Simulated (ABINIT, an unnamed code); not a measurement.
# SnS (Pnma): G0W0 on several meshes in ABINIT

Wanted: mesh dependence and cost of G0W0 for SnS (Pnma).

Method: PBE and many-body steps on it, plane waves, in ABINIT 10.8.3.

### Step 1. Set-up

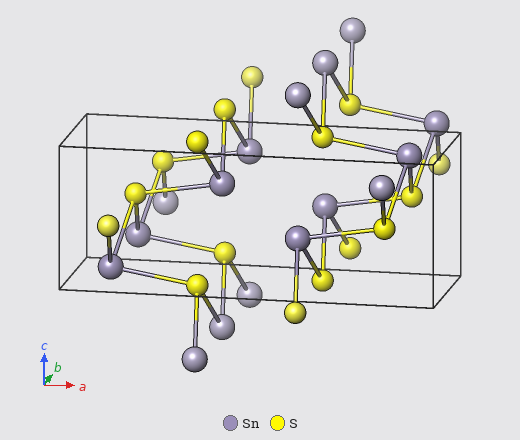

The starting structure, seen slightly off an axis (tin purple, sulfur yellow). 1×2×1 cells are drawn. Some periodic images of atoms are drawn too.

Structure file:

```cif
data_structure
_symmetry_space_group_name_H-M 'Pnma'
_symmetry_Int_Tables_number 62
_cell_length_a 11.2000
_cell_length_b 3.9870
_cell_length_c 4.3340
_cell_angle_alpha 90.000
_cell_angle_beta 90.000
_cell_angle_gamma 90.000
_cell_volume 193.53
loop_
_atom_site_label
_atom_site_type_symbol
_atom_site_symmetry_multiplicity
_atom_site_Wyckoff_symbol
_atom_site_fract_x
_atom_site_fract_y
_atom_site_fract_z
_atom_site_occupancy
Sn1 Sn 4 c 0.11940 0.25000 0.11980 1
S1 S 4 c 0.85080 0.25000 0.47930 1
```

The cell and positions come from the Crystallography Open Database and are kept as given unless a step says otherwise.

### Step 2. Empty states on the mesh, 1×4×4 mesh, 406 bands

This step: ABINIT 10.8.3; DFT, PBE, plane waves, norm-conserving pseudopotentials.

The sums over transitions need many empty states on a uniform mesh; this step solves for them.

run.abi reads:

```
acell 3*1.0 Angstrom
rprim 
  11.200000000000 0.000000000000 0.000000000000
  0.000000000000 3.987000000000 0.000000000000
  0.000000000000 0.000000000000 4.334000000000
ntypat 2
znucl 50 16
natom 8
typat 1 1 1 1 2 2 2 2
xred 
  0.119400000000 0.250000000000 0.119800000000
  0.380600000000 0.750000000000 0.619800000000
  0.619400000000 0.250000000000 0.380200000000
  0.880600000000 0.750000000000 0.880200000000
  0.850800000000 0.250000000000 0.479300000000
  0.649200000000 0.750000000000 0.979300000000
  0.350800000000 0.250000000000 0.020700000000
  0.149200000000 0.750000000000 0.520700000000
pp_dirpath "pseudos"
pseudos "Sn.upf, S.upf"
ecut 38
ngkpt 1 4 4
nshiftk 1
shiftk 0 0 0
kptopt 1
chksymbreak 0
iscf -2
irdden 1
istwfk *1
nband 406
nbdbuf 36
tolwfr 1e-09
nstep 60
prtvol 0
indata_prefix "in"
outdata_prefix "out"
tmpdata_prefix "tmp"
```

Command:

```
OMP_NUM_THREADS=1 mpirun -n 8 abinit run.abi > log
```

Numbers of over 12 decimals in the logs are rounded to 6 here.

The log of the run:

```text
.Version 10.8.3 of ABINIT. v10.8.2 released Aug 2026.

 Symmetries : space group Pn m a (# 62); Bravais oP (primitive ortho.)
[... echo of the input left out ...]
== DATASET  1 ==================================================================
-   mpi_nproc: 8, omp_nthreads: 1 (-1 if OMP is not activated)
-    --> not optimal distribution: autoparal keyword recommended in input file <--

--- !DatasetInfo
iteration_state: {dtset: 1, }
dimensions: {natom: 8, nkpt: 9, mband: 406, nsppol: 1, nspinor: 1, nspden: 1, mpw: 14643, }
cutoff_energies: {ecut:  38.0, pawecutdg:  -1.0, }
[...]
2.93022    2.93380    2.93476    2.93821    2.94813    2.94821    2.96387    2.97222
   2.97245    2.97946    2.98070    2.99226    2.99344    2.99686    3.01177    3.02096
   3.02991    3.04236    3.04967    3.06841    3.07089    3.08221
 prteigrs : prtvol=0 or 1, do not print more k-points.

== END DATASET(S) ==============================================================
================================================================================

 -outvars: echo values of variables after computation  --------
            nband         406
             nkpt           9
          spgroup          62
 [... the other variables as echoed above ...]

 Calculation completed.
```

Run time: 12 min. Hardware: 8 MPI ranks of AMD EPYC 9R45, shared host; peak memory 1.7 GiB; 1.6 h of CPU time.

Numbers from this step:

```yaml
gap: 1.028 eV
k_of_the_valence_top: 0, 0, 0.5
k_of_the_conduction_bottom: 0, 0, 0
least_direct_gap: 1.418 eV
k_points_computed: 9
lowest_point_of_the_top_converged_band_above_the_valence_top: 70.2808 eV
```

On this mesh the gap is 1.028 eV.

The density comes from a self-consistent run that is not shown.

### Step 3. Screening, 1×4×4 mesh, 184 bands, screening to 114.3 eV

The RPA dielectric matrix is built and inverted for each q.

This step: RPA screening on PBE, plane waves, norm-conserving pseudopotentials.

run.abi, as its differences from that of step 2:

```diff
@@ -26,10 +26,11 @@
 chksymbreak 0
-iscf -2
-irdden 1
 istwfk *1
-nband 406
-nbdbuf 36
-tolwfr 1e-09
-nstep 60
-prtvol 0
+occopt 1
+irdwfk 1
+optdriver 3
+nband 184
+ecuteps 4.2
+inclvkb 2
+awtr 1
+symchi 1
 indata_prefix "in"
```

The log of the run:

```text
.Version 10.8.3 of ABINIT. v10.8.2 released Aug 2026.

 Symmetries : space group Pn m a (# 62); Bravais oP (primitive ortho.)
[... echo of the input left out ...]
== DATASET  1 ==================================================================
-   mpi_nproc: 8, omp_nthreads: 1 (-1 if OMP is not activated)

--- !DatasetInfo
iteration_state: {dtset: 1, }
dimensions: {natom: 8, nkpt: 9, mband: 184, nsppol: 1, nspinor: 1, nspden: 1, mpw: 14643, }
cutoff_energies: {ecut:  38.0, pawecutdg:  -1.0, }
electrons: {nelect:   1.12000000E+02, charge:   0.00000000E+00, occopt:   1.00000000E+00, tsmear:   1.00000000E-02, }

 SCREENING: Calculation of the susceptibility and dielectric matrices

 Based on a program developped by R.W. Godby, V. Olevano, G. Onida, and L. Reining.
 Incorporated in ABINIT by V. Olevano, G.-M. Rignanese, and M. Torrent.
.Using double precision arithmetic ; gwpc =  8

[... cell and pseudopotentials left out ...]
--------------------------------------------------------------------------------

 ==== K-mesh for the wavefunctions ====
 Number of points in the irreducible wedge :     9
[... list of points left out ...]
 Together with  8 symmetry operations and time-reversal symmetry
 yields    16 points in the full Brillouin Zone.

 ==== Q-mesh for the screening function ====
 Number of points in the irreducible wedge :     9
[... list of points left out ...]
 Together with  8 symmetry operations and time-reversal symmetry
 yields    16 points in the full Brillouin Zone.

 setmesh: FFT mesh size selected  =    90x   30x   36
          total number of points  =        97200

 vcoul_init : cutoff-mode = AUXILIARY_FUNCTION
 q-points for optical limit:   1
     1)      0.000010    0.000020    0.000030

- screening: taking advantage of time-reversal symmetry
- Maximum band index for partially occupied states nbvw = 56
- Remaining bands to be divided among processors   nbcw = 128
- Number of bands treated by each node ~16

 Number of electrons calculated from density =  112.0000; Expected =  112.0000
 average of density, n =  0.085757
 r_s =    1.4067
 omega_plasma =   28.2481 [eV]

 calculating chi0 at frequencies [eV] :
  1    0.000000E+00    0.000000E+00
  2    0.000000E+00    2.824813E+01

--------------------------------------------------------------------------------
  q-point number  1        q = ( 0.000000, 0.000000, 0.000000) [r.l.u.]
--------------------------------------------------------------------------------
[... chi0 elements left out ...]
 For q-point:  0.000010 0.000020 0.000030
  dielectric constant =  13.1335
  dielectric constant without local fields =  15.0220

  Average fulfillment of the sum rule on Im[epsilon] for q-point    1 :     43.01  [%]
[... wings left out ...]
  q-point number  2        q = ( 0.000000, 0.250000, 0.000000) [r.l.u.]
--------------------------------------------------------------------------------
[... chi0 elements left out ...]
  Average fulfillment of the sum rule on Im[epsilon] for q-point    2 :     45.46  [%]

 [... 7 further q-points ...]
```

Elapsed: 2.8 min, on 8 MPI ranks; peak memory 10 GiB; 22 min of CPU time.

Numbers from this step:

* ε∞ with local fields, on this mesh, along the program's q direction: 13.13
* the same without local fields: 15.02
* plasma frequency: 28.25 eV
* plane waves in the screening matrix: 531

Local fields lower ε∞ by 13 %. On a Γ-centred mesh this coarse the value itself is usually too large, while a short band sum pulls it down.

### Step 4. 1×4×4

The self-energy is evaluated for the states that the input lists, and the levels follow from it, in one-shot runs by the linearised quasiparticle equation.

This step: G0W0 on PBE, plane waves, norm-conserving pseudopotentials.

run.abi, as its differences from that of step 3:

```diff
@@ -29,8 +29,19 @@
 irdwfk 1
-optdriver 3
+optdriver 4
 nband 184
+gwcalctyp 0
+ecutsigx 38
+symsigma 1
+nkptgw 3
+kptgw 
+  0.0000000000 0.0000000000 0.5000000000
+  0.0000000000 0.0000000000 0.0000000000
+  0.0000000000 0.2500000000 0.0000000000
+bdgw 
+  55 58
+  55 58
+  55 58
 ecuteps 4.2
-inclvkb 2
-awtr 1
-symchi 1
+irdscr 1
+ppmodel 1
 indata_prefix "in"
```

The log of the run:

```text
.Version 10.8.3 of ABINIT. v10.8.2 released Aug 2026.

 Symmetries : space group Pn m a (# 62); Bravais oP (primitive ortho.)
[... echo of the input left out ...]
== DATASET  1 ==================================================================
-   mpi_nproc: 8, omp_nthreads: 1 (-1 if OMP is not activated)

--- !DatasetInfo
iteration_state: {dtset: 1, }
dimensions: {natom: 8, nkpt: 9, mband: 184, nsppol: 1, nspinor: 1, nspden: 1, mpw: 14643, }
cutoff_energies: {ecut:  38.0, pawecutdg:  -1.0, }
electrons: {nelect:   1.12000000E+02, charge:   0.00000000E+00, occopt:   1.00000000E+00, tsmear:   1.00000000E-02, }

 SIGMA: Calculation of the GW corrections

 Based on a program developped by R.W. Godby, V. Olevano, G. Onida, and L. Reining.
 Incorporated in ABINIT by V. Olevano, G.-M. Rignanese, and M. Torrent.
.Using double precision arithmetic ; gwpc =  8

[... cell and pseudopotentials left out ...]
--------------------------------------------------------------------------------

 ==== K-mesh for the wavefunctions ====
 Number of points in the irreducible wedge :     9
[... list of points left out ...]
 Together with  8 symmetry operations and time-reversal symmetry
 yields    16 points in the full Brillouin Zone.

 ==== Q-mesh for screening function ====
 Number of points in the irreducible wedge :     9
[... list of points left out ...]
 Together with  8 symmetry operations and time-reversal symmetry
 yields    16 points in the full Brillouin Zone.

 vcoul_init : cutoff-mode = AUXILIARY_FUNCTION
 q-points for optical limit:   1
     1)      0.000010    0.000020    0.000030
 setmesh: FFT mesh size selected  =   128x   50x   54
          total number of points  =       345600

 Number of electrons calculated from density =  112.0000; Expected =  112.0000
 average of density, n =  0.085757
 r_s =    1.4067
 omega_plasma =   28.2481 [eV]

 === KS Band Gaps ===
  >>>> For spin  1
   Minimum direct gap =   1.4178 [eV], located at k-point      :   0.0000  0.2500  0.0000
   Fundamental gap    =   1.0279 [eV], Top of valence bands at :   0.0000  0.0000  0.5000
                                       Bottom of conduction at :   0.0000  0.0000  0.0000
 SIGMA fundamental parameters:
 PLASMON POLE MODEL  1
 number of plane-waves for SigmaX                14641
 number of plane-waves for SigmaC and W            531
 number of plane-waves for wavefunctions         14641
 number of bands                                   184
 number of independent spin polarizations            1
 number of spinorial components                      1
 number of k-points in IBZ                           9
 number of q-points in IBZ                           9
 number of symmetry operations                       8
 number of k-points in BZ                           16
 number of q-points in BZ                           16
 number of frequencies for dSigma/dE                 9
 frequency step for dSigma/dE [eV]                0.25
 number of omega for Sigma on real axis              0
 max omega for Sigma on real axis  [eV]           0.00
 zcut for avoiding poles [eV]                     0.10

 EPSILON^-1 parameters (SCR file):
 dimension of the eps^-1 matrix on file            531
 dimension of the eps^-1 matrix used               531
 number of plane-waves for wavefunctions         14641
 number of bands                                   184
 number of q-points in IBZ                           9
 number of frequencies                               2
 number of real frequencies                          1
 number of imag frequencies                          1

 matrix elements of self-energy operator (all in [eV])

 Perturbative Calculation

--- !SelfEnergy_ee
iteration_state: {dtset: 1, }
kpoint     : [   0.000,    0.000,    0.500, ]
spin       : 1
KS_gap     :    1.593
QP_gap     :    1.859
Delta_QP_KS:    0.266
data: !SigmaeeData |
     Band     E0 <VxcDFT>   SigX SigC(E0)      Z dSigC/dE  Sig(E)    E-E0       E
       55   6.425 -13.141 -13.819   0.882   0.787  -0.271 -12.980   0.160   6.585
       56   6.425 -13.141 -13.819   0.882   0.787  -0.271 -12.980   0.160   6.585
       57   8.019 -11.387  -7.920  -2.934   0.799  -0.251 -10.961   0.426   8.445
       58   8.019 -11.387  -7.920  -2.934   0.799  -0.251 -10.961   0.426   8.445

--- !SelfEnergy_ee
iteration_state: {dtset: 1, }
kpoint     : [   0.000,    0.000,    0.000, ]
spin       : 1
KS_gap     :    1.473
QP_gap     :    1.942
Delta_QP_KS:    0.469
data: !SigmaeeData |
     Band     E0 <VxcDFT>   SigX SigC(E0)      Z dSigC/dE  Sig(E)    E-E0       E
       55   5.718 -12.859 -15.107   2.116   0.772  -0.296 -12.961  -0.102   5.615
       56   5.980 -13.082 -15.043   1.926   0.773  -0.294 -13.109  -0.028   5.953
[...]
--- !SelfEnergy_ee
iteration_state: {dtset: 1, }
kpoint     : [   0.000,    0.250,    0.000, ]
spin       : 1
KS_gap     :    1.418
QP_gap     :    1.680
Delta_QP_KS:    0.262
data: !SigmaeeData |
     Band     E0 <VxcDFT>   SigX SigC(E0)      Z dSigC/dE  Sig(E)    E-E0       E
[...]
56   6.269 -13.388 -14.585   1.306   0.781  -0.280 -13.303   0.085   6.354
       57   7.687 -10.739  -7.294  -3.010   0.798  -0.253 -10.392   0.347   8.034
       58   7.944 -10.945  -6.849  -3.493   0.799  -0.252 -10.463   0.482   8.426

== END DATASET(S) ==============================================================
================================================================================

 -outvars: echo values of variables after computation  --------
           etotal      0.0000000000E+00
            nband         184
             nkpt           9
          spgroup          62
 [... the other variables as echoed above ...]

 Calculation completed.
```

The job ended after 38 s (8 MPI ranks; peak memory 6 GiB).

Numbers from this step:

```yaml
g0w0_gap_on_the_points_computed: 1.310 eV
starting_gap_on_the_mesh: 1.028 eV
k_of_the_valence_top: 0, 0, 0.5
k_of_the_conduction_bottom: 0, 0, 0
z_at_the_valence_top: 0.787
z_at_the_conduction_bottom: 0.799
least_direct_g0w0_gap_on_the_computed_points: 1.680 eV
```

The gap on the mesh goes from 1.03 eV to 1.31 eV, a correction of +0.28 eV.

### Step 5. Empty states on the mesh, 1×2×2 mesh, 202 bands

This step: DFT, PBE, plane waves, norm-conserving pseudopotentials.

run.abi, as its differences from that of step 4:

```diff
@@ -21,3 +21,3 @@
 ecut 38
-ngkpt 1 4 4
+ngkpt 1 2 2
 nshiftk 1
@@ -26,22 +26,10 @@
 chksymbreak 0
+iscf -2
+irdden 1
 istwfk *1
-occopt 1
-irdwfk 1
-optdriver 4
-nband 184
-gwcalctyp 0
-ecutsigx 38
-symsigma 1
-nkptgw 3
-kptgw 
-  0.0000000000 0.0000000000 0.5000000000
-  0.0000000000 0.0000000000 0.0000000000
-  0.0000000000 0.2500000000 0.0000000000
-bdgw 
-  55 58
-  55 58
-  55 58
-ecuteps 4.2
-irdscr 1
-ppmodel 1
+nband 202
+nbdbuf 18
+tolwfr 1e-09
+nstep 60
+prtvol 0
 indata_prefix "in"
```

The log of the run:

```text
.Version 10.8.3 of ABINIT. v10.8.2 released Aug 2026.

 Symmetries : space group Pn m a (# 62); Bravais oP (primitive ortho.)
[... echo of the input left out ...]
== DATASET  1 ==================================================================
-   mpi_nproc: 8, omp_nthreads: 1 (-1 if OMP is not activated)
-    --> not optimal distribution: autoparal keyword recommended in input file <--

--- !DatasetInfo
iteration_state: {dtset: 1, }
dimensions: {natom: 8, nkpt: 4, mband: 202, nsppol: 1, nspinor: 1, nspden: 1, mpw: 14641, }
cutoff_energies: {ecut:  38.0, pawecutdg:  -1.0, }
[...]
1.58391    1.58899    1.60694    1.60841    1.61502    1.61617    1.63280    1.63748
   1.63829    1.64729    1.64748    1.65310    1.66024    1.66429    1.67046    1.67059
   1.67563    1.68929
 prteigrs : prtvol=0 or 1, do not print more k-points.

== END DATASET(S) ==============================================================
================================================================================

 -outvars: echo values of variables after computation  --------
            nband         202
             nkpt           4
          spgroup          62
 [... the other variables as echoed above ...]

 Calculation completed.
```

Elapsed: 1.8 min, on 8 MPI ranks; peak memory 0.9 GiB; 15 min of CPU time.

Numbers from this step:

```yaml
gap: 1.028 eV
k_of_the_valence_top: 0, 0, 0.5
k_of_the_conduction_bottom: 0, 0, 0
least_direct_gap: 1.473 eV
k_points_computed: 4
lowest_point_of_the_top_converged_band_above_the_valence_top: 36.12 eV
```

On this mesh the gap is 1.028 eV.

### Step 6. Screening, 1×2×2 mesh, 184 bands, screening to 114.3 eV

This step: RPA screening on PBE, plane waves, norm-conserving pseudopotentials.

run.abi, as its differences from that of step 5:

```diff
@@ -26,10 +26,11 @@
 chksymbreak 0
-iscf -2
-irdden 1
 istwfk *1
-nband 202
-nbdbuf 18
-tolwfr 1e-09
-nstep 60
-prtvol 0
+occopt 1
+irdwfk 1
+optdriver 3
+nband 184
+ecuteps 4.2
+inclvkb 2
+awtr 1
+symchi 1
 indata_prefix "in"
```

The log of the run:

```text
.Version 10.8.3 of ABINIT. v10.8.2 released Aug 2026.

 Symmetries : space group Pn m a (# 62); Bravais oP (primitive ortho.)
[... echo of the input left out ...]
== DATASET  1 ==================================================================
-   mpi_nproc: 8, omp_nthreads: 1 (-1 if OMP is not activated)

--- !DatasetInfo
iteration_state: {dtset: 1, }
dimensions: {natom: 8, nkpt: 4, mband: 184, nsppol: 1, nspinor: 1, nspden: 1, mpw: 14641, }
cutoff_energies: {ecut:  38.0, pawecutdg:  -1.0, }
electrons: {nelect:   1.12000000E+02, charge:   0.00000000E+00, occopt:   1.00000000E+00, tsmear:   1.00000000E-02, }

 SCREENING: Calculation of the susceptibility and dielectric matrices

 Based on a program developped by R.W. Godby, V. Olevano, G. Onida, and L. Reining.
 Incorporated in ABINIT by V. Olevano, G.-M. Rignanese, and M. Torrent.
.Using double precision arithmetic ; gwpc =  8

[... cell and pseudopotentials left out ...]
--------------------------------------------------------------------------------

 ==== K-mesh for the wavefunctions ====
 Number of points in the irreducible wedge :     4
[... list of points left out ...]
 Together with  8 symmetry operations and time-reversal symmetry
 yields     4 points in the full Brillouin Zone.

 ==== Q-mesh for the screening function ====
 Number of points in the irreducible wedge :     4
[... list of points left out ...]
 Together with  8 symmetry operations and time-reversal symmetry
 yields     4 points in the full Brillouin Zone.

 setmesh: FFT mesh size selected  =    90x   30x   36
          total number of points  =        97200

 vcoul_init : cutoff-mode = AUXILIARY_FUNCTION
 q-points for optical limit:   1
     1)      0.000010    0.000020    0.000030

- screening: taking advantage of time-reversal symmetry
- Maximum band index for partially occupied states nbvw = 56
- Remaining bands to be divided among processors   nbcw = 128
- Number of bands treated by each node ~16

 Number of electrons calculated from density =  112.0000; Expected =  112.0000
 average of density, n =  0.085757
 r_s =    1.4067
 omega_plasma =   28.2481 [eV]

 calculating chi0 at frequencies [eV] :
  1    0.000000E+00    0.000000E+00
  2    0.000000E+00    2.824813E+01

--------------------------------------------------------------------------------
  q-point number  1        q = ( 0.000000, 0.000000, 0.000000) [r.l.u.]
--------------------------------------------------------------------------------
[... chi0 elements left out ...]
 For q-point:  0.000010 0.000020 0.000030
  dielectric constant =  16.5973
  dielectric constant without local fields =  19.2841

  Average fulfillment of the sum rule on Im[epsilon] for q-point    1 :     43.08  [%]
[... wings left out ...]
  q-point number  2        q = ( 0.000000, 0.500000, 0.000000) [r.l.u.]
--------------------------------------------------------------------------------
[... chi0 elements left out ...]
  Average fulfillment of the sum rule on Im[epsilon] for q-point    2 :     42.15  [%]

 [... 2 further q-points ...]
```

It took 53 s on 8 MPI ranks; peak memory 5.6 GiB; 7 min of CPU time.

This step gave:

```yaml
eps_infinity_with_local_fields_on_this_mesh_along_the_program_s_q_direction: 16.60
the_same_without_local_fields: 19.28
plasma_frequency: 28.25 eV
plane_waves_in_the_screening_matrix: 531
```

(Part 1 of 2 ends here.)

[Paths, hosts, dates, memory and timing lines, banners, echoed tables and standing remarks are left out of the program output.]

[Logs are printed without paths, hosts, clocks, repeated set-up lines and the standing remarks that a program may print on its own settings, such as how far it seeks lower states.]

[Runs of the session that timed out or met a known fault of the program may be left out.]

[Hosts, paths, dates, database ids (printed as entryN), source tags and the programs' standing remarks are cut or masked in the printed files.]

[G0W0 gaps are taken among the corrected bands and points alone; a level outside them can change the order at an edge.]

[Where the unnamed code stands beside ABINIT at settings called matched, ABINIT's density can come from a denser mesh and the files from another edition; pairs whose starting gaps differed by over 0.03 eV were left out, so agreement reads better than it is.]
